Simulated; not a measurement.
Geometry relaxation of MnSb (part 1 of 2)

MnSb (P6₃/mmc, 4 atoms in the cell), computed with DFT PBE, scalar-relativistic, plane waves, PAW, spin-polarised.

The structure derives from an entry of the Crystallography Open Database. Figures and captions count atoms from 1; the log counts them from 0 in places.

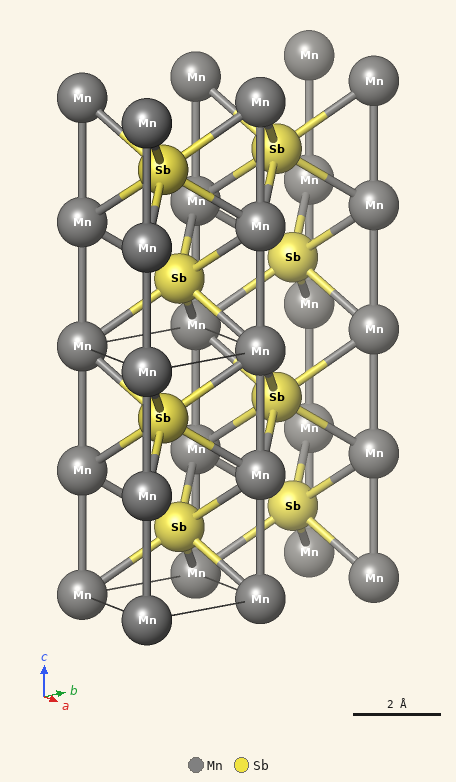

The input geometry (ball-and-stick view of the cell of the calculation, repeated 1 × 2 × 2, seen slightly off an axis). Near neighbours in the crystal (not all of them lie inside the picture): Mn has 2 Mn at 2.89 Å and 6 Sb at 2.80 Å; Sb has 6 Mn at 2.80 Å.

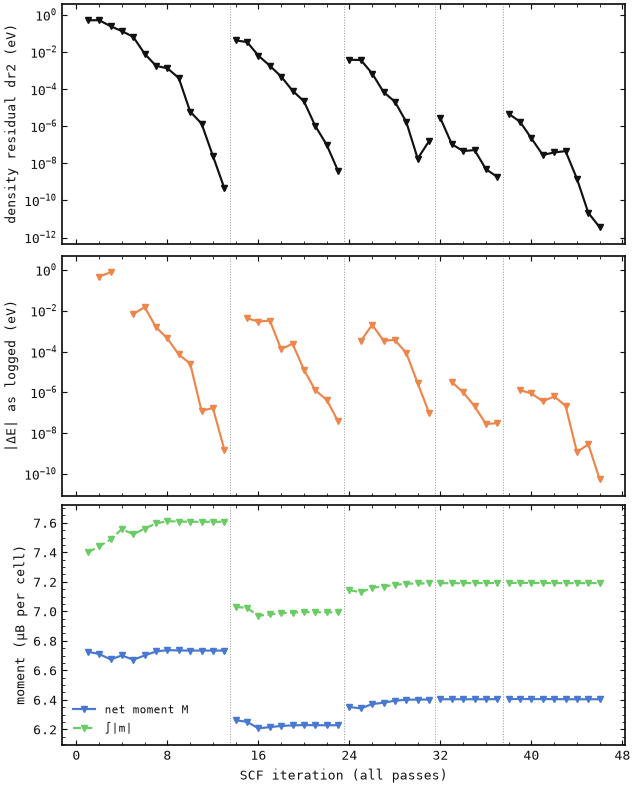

Convergence of the self-consistent field: density residual dr2, size of the energy change and magnetic moment against the SCF iteration. The dotted lines part the SCF passes of the relaxation: geometry steps, rejected trials and re-solves on a re-selected basis. The 5 passes take 6 to 13 iterations each, 46 in all. The net moment goes from 6.7 to 6.4 μB per cell.

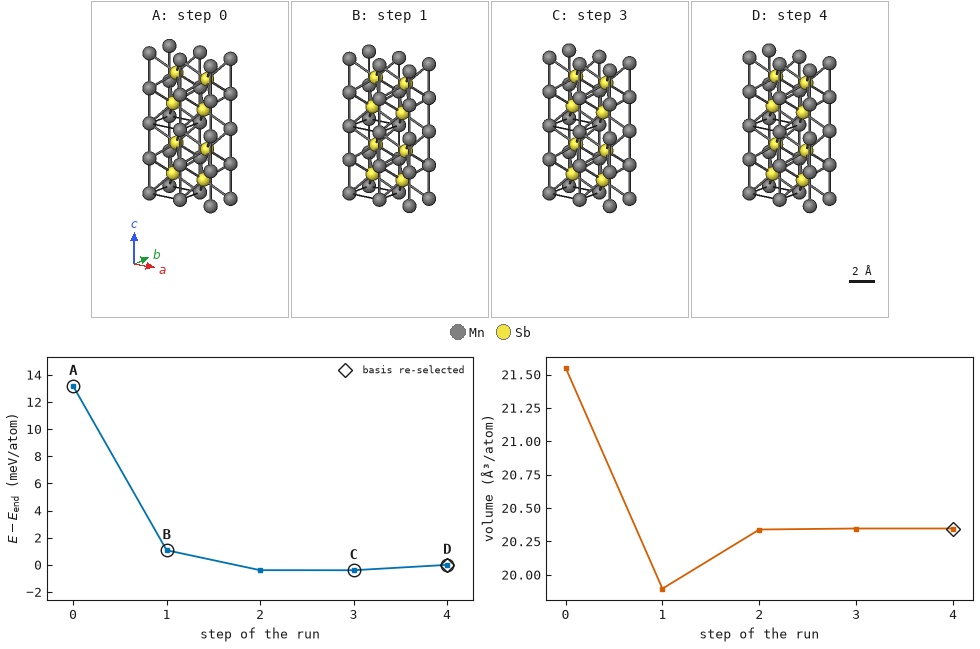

Frames of the relaxation (ball-and-stick view of the cell of the calculation, repeated 2 × 1 × 2, seen slightly off an axis) above the curves, on which the letters mark them (the first geometry is step 0 here and step 1 in the log).

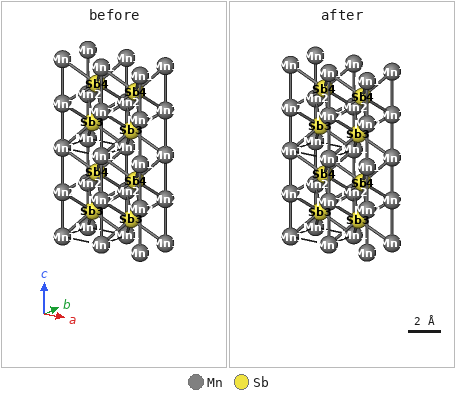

Before (left) and after (right) the relaxation, at one scale (ball-and-stick view of the cell of the calculation, repeated 2 × 1 × 2, seen slightly off an axis). The atoms keep their places relative to the cell (all moves are under 0.005 Å). Cell: a = b 4.150 → 4.098 Å (−1.3 %), c 5.780 → 5.597 Å (−3.2 %). Volume −5.6 %. Among the contacts that change: Mn1–Mn2 2.890 → 2.799 Å, Mn1–Sb3 2.798 → 2.749 Å. The space group stays P6_3/mmc (No. 194). Over 3 geometry steps the energy falls by 13.6 meV per atom. All forces vanish by symmetry, so only the cell relaxes. The pressure goes from −3.12 to 0.00 GPa. A last SCF at the same geometry on a re-selected plane-wave basis shifts the energy by +0.4 meV per atom. (Atoms are counted from 1 in the order of the input.)

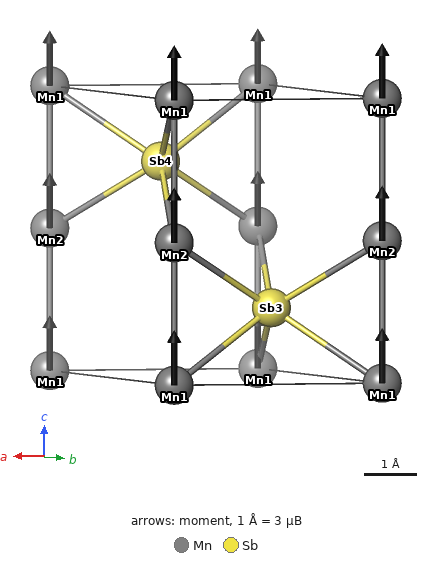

Magnetic moments of the sites as black arrows (ball-and-stick view of the cell of the calculation, seen at an oblique angle; atoms are numbered from 1 in the order of the input); small moments hardly show. The run is collinear, so the axis drawn is arbitrary. Site moments: Mn1, Mn2 (3.26 μB); Sb3, Sb4 (−0.11 μB). They are counted near the atoms and needn't add up to the moment of the cell.

The input that produced these results follows, with the program's output.

### The input
```yaml
crystal:
  lattice:
    - [4.15, 0.0, 0.0]
    - [-2.075, 3.5940054257, 0.0]
    - [0.0, 0.0, 5.78]
  atoms:
    - { symbol: Mn, position: [0.0, 0.0, 0.0], spin: 3.5 }
    - { symbol: Mn, position: [0.0, 0.0, 0.5], spin: 3.5 }
    - { symbol: Sb, position: [0.3333333333, 0.6666666667, 0.25] }
    - { symbol: Sb, position: [0.6666666667, 0.3333333333, 0.75] }
basis:
  ecutwfc: 420
  ecutrho_ratio: 4
kpoints:
  mp_grid: { grid: [12, 12, 8] }
hamiltonian:
  xc: pbe
scf:
  occupations: { method: gaussian, width: 0.05 }
output:
  forces: true
  stress: true
  eigenvalues: true
  populations: true
magnetization:
  spin_polarized: true
relax:
  f_tol: 0.01
  max_steps: 60
  cell: { stress_tol: 0.04 }
```

Launched with:
```bash
dft run input.yaml --threads 4 --pin off --max-ram 10240MiB --backend cpu --events-out ev --progress --plain --runs-dir out
```

### Output
```
Engine: dft, x86_64-unknown-linux-gnu
Pseudopotentials: kind: paw
Pseudopotential: Mn, paw, valence charge 15, recommended cutoff 420 eV (normal), Mn.paw
Pseudopotential: Sb, paw, valence charge 15, recommended cutoff 420 eV (normal), Sb.paw
Functional definition: PBE
  parameter kappa = 0.804
  parameter beta = 0.06672455060314922
  exchange = pbe_x(kappa = kappa, mu = beta*pi^2/3)
  correlation = pbe_c(beta = beta)
Crystal: 4 atoms, lattice volume = 86.209 Å³
Basis set: ecut = 420 eV, 1657 PW (Γ), exchange–correlation on 60×60×80 points (8 copies of the dense FFT grid, shifted against one another)
Bands: 41, of which v1, the nominal top of the filled ones, is band 30 counted from 1 (29 counted from 0)
Symmetry: 24 space group operations
Space group: P63/mmc (ITA 194), of the structure as read, at distance tolerance 4.4e-5 Å
Magnetic group: BNS 194.263 (UNI 1493), of the structure as read, at distance tolerance 4.4e-5 Å
k-points: 95 of 1152
Non-local potential: Mn, projectors of the file, l = 0: 3, l = 1: 2, l = 2: 3, l = 3: 1
Non-local potential: Sb, projectors of the file, l = 0: 2, l = 1: 2, l = 2: 2, l = 3: 2
PAW form: soft (Blöchl's): semilocal exchange-correlation on the pseudo side does not see the compensation charge
PAW one-centre angular grid: Mn, 590 points (default); XC on 64 Gauss nodes
PAW one-centre angular grid: Sb, 590 points (default); XC on 64 Gauss nodes
Initial density: superposition of atomic densities (chi_scale 0.1, normalization cell)
Starting moments: Σ|m| = 7 μB on 2 of 4 sites
Initial wavefunctions: pseudopotential atomic-orbital guess
Functional: x = pbe(κ = 0.804, μ = 0.2195149727645171), c = pbe(β = 0.06672455060314922)
iter 1 solved again at ethr=8.52e-4 eV; its pass at ethr=3.10e-3 eV (dr2=5.11e-1 eV) is discarded
SCF iter   1: F=—  HF=-20765.364176 eV  |F-HF|=—  |Δ(HF+E_count)|=         —  Δρ=1.81e-2 (↑1.81e-2 ↓1.73e-2)  dr2=5.19e-1  dr2_m=1.57e-1  M=6.726 μB ∫|m|=7.399 μB  β_m=0.30  ethr=8.52e-4  ⟨swp⟩=1.3  Hψ=40650  notcnv=0
Mixer restart at iter 1: flushing history
preconditioner: auto → Kerker (q_TF=auto, 2.568 Å⁻¹)  [metal: Δε(μ)=0.009 eV  Ē_g=7.218 eV  σ=0.050 eV  W_gap=0.10  n_scr=22 (ndim 8)  ℏωp=19.6 eV  f_vac=0.000  D(μ)=2.25/eV (n_scr^D=20)]
spin=Collinear: Kerker preconditioning applied to the charge; magnetization (m = ρ↑ − ρ↓) channel mixes plain (no charge-response kernel on spin).
SCF iter   2: F=—  HF=-20765.836752 eV  |F-HF|=—  |Δ(HF+E_count)|=   4.73e-1  Δρ=1.68e-2 (↑1.68e-2 ↓1.25e-2)  dr2=5.29e-1  dr2_m=9.32e-2  M=6.711 μB ∫|m|=7.441 μB  β_m=0.65  ethr=8.52e-4  ⟨swp⟩=2.0  Hψ=9864  notcnv=0
SCF iter   3: F=—  HF=-20766.610697 eV  |F-HF|=—  |Δ(HF+E_count)|=   7.74e-1  Δρ=6.37e-3 (↑6.37e-3 ↓6.35e-3)  dr2=2.50e-1  dr2_m=6.21e-3  M=6.674 μB ∫|m|=7.487 μB  β_m=0.82  ethr=8.52e-4  ⟨swp⟩=3.0  Hψ=13514  notcnv=0
SCF iter   4: F=—  HF=-20766.661315 eV  |F-HF|=—  |Δ(HF+E_count)|=         —  Δρ=7.99e-3 (↑7.99e-3 ↓2.85e-3)  dr2=1.36e-1  dr2_m=7.53e-3  M=6.701 μB ∫|m|=7.558 μB  β_m=0.82  ethr=4.17e-4  ⟨swp⟩=2.5  Hψ=13175  notcnv=0  defer=640
Mixer restart at iter 4: flushing history
SCF iter   5: F=—  HF=-20766.654318 eV  |F-HF|=—  |Δ(HF+E_count)|=   7.00e-3  Δρ=8.26e-3 (↑8.26e-3 ↓3.28e-3)  dr2=6.61e-2  dr2_m=5.52e-3  M=6.672 μB ∫|m|=7.522 μB  β_m=0.65  ethr=2.27e-4  ⟨swp⟩=3.0  Hψ=15861  notcnv=0  defer=650
SCF iter   6: F=—  HF=-20766.639075 eV  |F-HF|=—  |Δ(HF+E_count)|=   1.52e-2  Δρ=1.49e-3 (↑1.41e-3 ↓1.49e-3)  dr2=8.15e-3  dr2_m=5.45e-5  M=6.701 μB ∫|m|=7.561 μB  β_m=0.82  ethr=1.10e-4  ⟨swp⟩=2.1  Hψ=13946  notcnv=0  defer=662
SCF iter   7: F=—  HF=-20766.640658 eV  |F-HF|=—  |Δ(HF+E_count)|=   1.58e-3  Δρ=9.74e-4 (↑4.95e-4 ↓9.74e-4)  dr2=1.82e-3  dr2_m=7.83e-5  M=6.728 μB ∫|m|=7.596 μB  β_m=0.91  ethr=1.36e-5  ⟨swp⟩=2.0  Hψ=10860  notcnv=0  defer=662
SCF iter   8: F=—  HF=-20766.641104 eV  |F-HF|=—  |Δ(HF+E_count)|=   4.47e-4  Δρ=6.66e-4 (↑6.66e-4 ↓5.78e-4)  dr2=1.35e-3  dr2_m=4.02e-6  M=6.737 μB ∫|m|=7.611 μB  β_m=0.86  ethr=3.03e-6  ⟨swp⟩=2.0  Hψ=14440  notcnv=0  defer=662
SCF iter   9: F=—  HF=-20766.641032 eV  |F-HF|=—  |Δ(HF+E_count)|=   7.27e-5  Δρ=3.28e-4 (↑3.15e-4 ↓3.28e-4)  dr2=4.00e-4  dr2_m=7.91e-7  M=6.735 μB ∫|m|=7.609 μB  β_m=0.93  ethr=2.25e-6  ⟨swp⟩=1.5  Hψ=7989  notcnv=0  defer=662
SCF iter  10: F=—  HF=-20766.641006 eV  |F-HF|=—  |Δ(HF+E_count)|=   2.60e-5  Δρ=4.52e-5 (↑2.91e-5 ↓4.52e-5)  dr2=6.20e-6  dr2_m=2.50e-7  M=6.734 μB ∫|m|=7.607 μB  β_m=0.91  ethr=6.67e-7  ⟨swp⟩=1.9  Hψ=9061  notcnv=0  defer=662
SCF iter  11: F=—  HF=-20766.641006 eV  |F-HF|=—  |Δ(HF+E_count)|=   1.25e-7  Δρ=2.63e-5 (↑1.02e-5 ↓2.63e-5)  dr2=1.41e-6  dr2_m=6.76e-8  M=6.734 μB ∫|m|=7.607 μB  β_m=0.96  ethr=1.03e-8  ⟨swp⟩=2.4  Hψ=11563  notcnv=0  defer=662
SCF iter  12: F=—  HF=-20766.641006 eV  |F-HF|=—  |Δ(HF+E_count)|=   1.76e-7  Δρ=2.89e-6 (↑2.89e-6 ↓2.11e-6)  dr2=2.52e-8  dr2_m=2.66e-10  M=6.734 μB ∫|m|=7.607 μB  β_m=0.98  ethr=2.35e-9  ⟨swp⟩=2.0  Hψ=9632  notcnv=0  defer=662
SCF iter  13: F=-20766.641006 eV  HF=-20766.641006 eV  |F-HF|=1.13e-10  |Δ(HF+E_count)|=   1.59e-9  Δρ=3.52e-7 (↑3.52e-7 ↓3.21e-7)  dr2=4.69e-10  dr2_m=1.17e-11  M=6.734 μB ∫|m|=7.607 μB  ethr=4.20e-11  ⟨swp⟩=7.7  Hψ=32633  notcnv=0
SCF 1 converged in 13 iterations: F = -20766.641006 eV  dr2 = 4.69e-10
  greatest PAW one-centre occupation: 1.002 electrons in one spin orbital (limit 2), on the Mn atom at site 1 (counted from 0), in its partial waves of l = 1
relax step   1: F+E_penalty+E_count = -20766.64100600 eV  Δ(F+E_penalty+E_count) = +0.000e0 eV  max|allowed force component| = 1.156e-18 eV/Å  Δτ_max = 0.0000 Å  P = -3.121 GPa  Ω = 86.209 Å³  (13 SCF iters, dr2 threshold 1.00e-7 eV, accepted)
Crystal: 4 atoms, lattice volume = 79.586 Å³
Basis set: ecut = 420 eV, 1567 PW (Γ), exchange–correlation on 60×60×80 points (8 copies of the dense FFT grid, shifted against one another)
Initial density: handed on by an earlier stage of this run
Starting moments: Σ|m| = 7 μB on 2 of 4 sites; this step starts from the density that it was given
Initial wavefunctions: those handed on with the density
iter 1 solved again at ethr=6.77e-5 eV; its pass at ethr=3.10e-3 eV (dr2=4.06e-2 eV) is discarded
SCF iter   1: F=—  HF=-20766.693765 eV  |F-HF|=—  |Δ(HF+E_count)|=         —  Δρ=1.55e-2 (↑1.55e-2 ↓1.37e-2)  dr2=4.29e-2  dr2_m=1.50e-1  M=6.262 μB ∫|m|=7.030 μB  β_m=0.30  ethr=6.77e-5  ⟨swp⟩=2.1  Hψ=41524  notcnv=0
preconditioner: auto → Kerker (q_TF=auto, 2.603 Å⁻¹)  [metal: Δε(μ)=0.002 eV  Ē_g=7.692 eV  σ=0.050 eV  W_gap=0.03  n_scr=22 (ndim 8)  ℏωp=20.4 eV  f_vac=0.000  D(μ)=2.59/eV (n_scr^D=22)]
spin=Collinear: Kerker preconditioning applied to the charge; magnetization (m = ρ↑ − ρ↓) channel mixes plain (no charge-response kernel on spin).
SCF iter   2: F=—  HF=-20766.689401 eV  |F-HF|=—  |Δ(HF+E_count)|=   4.36e-3  Δρ=1.06e-2 (↑1.04e-2 ↓1.06e-2)  dr2=3.50e-2  dr2_m=7.66e-2  M=6.251 μB ∫|m|=7.023 μB  β_m=0.65  ethr=6.77e-5  ⟨swp⟩=1.5  Hψ=8708  notcnv=0
SCF iter   3: F=—  HF=-20766.692381 eV  |F-HF|=—  |Δ(HF+E_count)|=   2.98e-3  Δρ=3.17e-3 (↑3.17e-3 ↓1.25e-3)  dr2=6.47e-3  dr2_m=2.42e-3  M=6.207 μB ∫|m|=6.970 μB  β_m=0.62  ethr=5.83e-5  ⟨swp⟩=2.6  Hψ=12792  notcnv=0
SCF iter   4: F=—  HF=-20766.689009 eV  |F-HF|=—  |Δ(HF+E_count)|=   3.37e-3  Δρ=8.98e-4 (↑8.98e-4 ↓5.71e-4)  dr2=1.85e-3  dr2_m=2.52e-4  M=6.215 μB ∫|m|=6.979 μB  β_m=0.75  ethr=1.08e-5  ⟨swp⟩=2.0  Hψ=14981  notcnv=0  defer=116
SCF iter   5: F=—  HF=-20766.689142 eV  |F-HF|=—  |Δ(HF+E_count)|=   1.32e-4  Δρ=5.77e-4 (↑3.13e-4 ↓5.77e-4)  dr2=4.83e-4  dr2_m=2.06e-5  M=6.223 μB ∫|m|=6.986 μB  β_m=0.88  ethr=3.09e-6  ⟨swp⟩=1.8  Hψ=8173  notcnv=0  defer=140
SCF iter   6: F=—  HF=-20766.689389 eV  |F-HF|=—  |Δ(HF+E_count)|=   2.47e-4  Δρ=2.10e-4 (↑1.17e-4 ↓2.10e-4)  dr2=8.33e-5  dr2_m=3.14e-6  M=6.227 μB ∫|m|=6.992 μB  β_m=0.94  ethr=8.05e-7  ⟨swp⟩=1.9  Hψ=9034  notcnv=0  defer=162
SCF iter   7: F=—  HF=-20766.689402 eV  |F-HF|=—  |Δ(HF+E_count)|=   1.31e-5  Δρ=8.84e-5 (↑8.84e-5 ↓6.94e-5)  dr2=2.24e-5  dr2_m=1.12e-7  M=6.229 μB ∫|m|=6.995 μB  β_m=0.97  ethr=1.39e-7  ⟨swp⟩=2.3  Hψ=12441  notcnv=0  defer=170
SCF iter   8: F=—  HF=-20766.689404 eV  |F-HF|=—  |Δ(HF+E_count)|=   1.27e-6  Δρ=1.43e-5 (↑1.42e-5 ↓1.43e-5)  dr2=1.04e-6  dr2_m=6.58e-9  M=6.228 μB ∫|m|=6.994 μB  β_m=0.98  ethr=3.74e-8  ⟨swp⟩=2.0  Hψ=9425  notcnv=0  defer=170
SCF iter   9: F=—  HF=-20766.689404 eV  |F-HF|=—  |Δ(HF+E_count)|=   4.43e-7  Δρ=7.03e-6 (↑4.58e-6 ↓7.03e-6)  dr2=1.01e-7  dr2_m=1.16e-8  M=6.228 μB ∫|m|=6.994 μB  β_m=0.99  ethr=1.74e-9  ⟨swp⟩=2.0  Hψ=10529  notcnv=0  defer=169
SCF iter  10: F=-20766.689404 eV  HF=-20766.689404 eV  |F-HF|=1.38e-9  |Δ(HF+E_count)|=   3.86e-8  Δρ=1.07e-6 (↑9.11e-7 ↓1.07e-6)  dr2=3.92e-9  dr2_m=4.48e-11  M=6.228 μB ∫|m|=6.994 μB  ethr=1.68e-10  ⟨swp⟩=3.6  Hψ=24472  notcnv=0
SCF 2 converged in 10 iterations: F = -20766.689404 eV  dr2 = 3.92e-9
relax step   2: F+E_penalty+E_count = -20766.68940404 eV  Δ(F+E_penalty+E_count) = -4.840e-2 eV  max|allowed force component| = 9.252e-18 eV/Å  Δτ_max = 0.0000 Å  P = +1.238 GPa  Ω = 79.586 Å³  energy of the carried Pulay correction = +2.075e-3 eV  (10 SCF iters, dr2 threshold 4.00e-7 eV, accepted)
Crystal: 4 atoms, lattice volume = 81.358 Å³
Basis set: ecut = 420 eV, 1591 PW (Γ), exchange–correlation on 60×60×80 points (8 copies of the dense FFT grid, shifted against one another)
iter 1 solved again at ethr=6.30e-6 eV; its pass at ethr=3.10e-3 eV (dr2=3.78e-3 eV) is discarded
```

Run time: the PBE cell relaxation behind this (4 atoms in its input) took 2 min (wall time) on 4 threads of Intel Xeon at 2.5 GHz (Skylake/Cascade Lake), with a peak memory of 0.85 GiB. The host was shared, and the program was a development build.
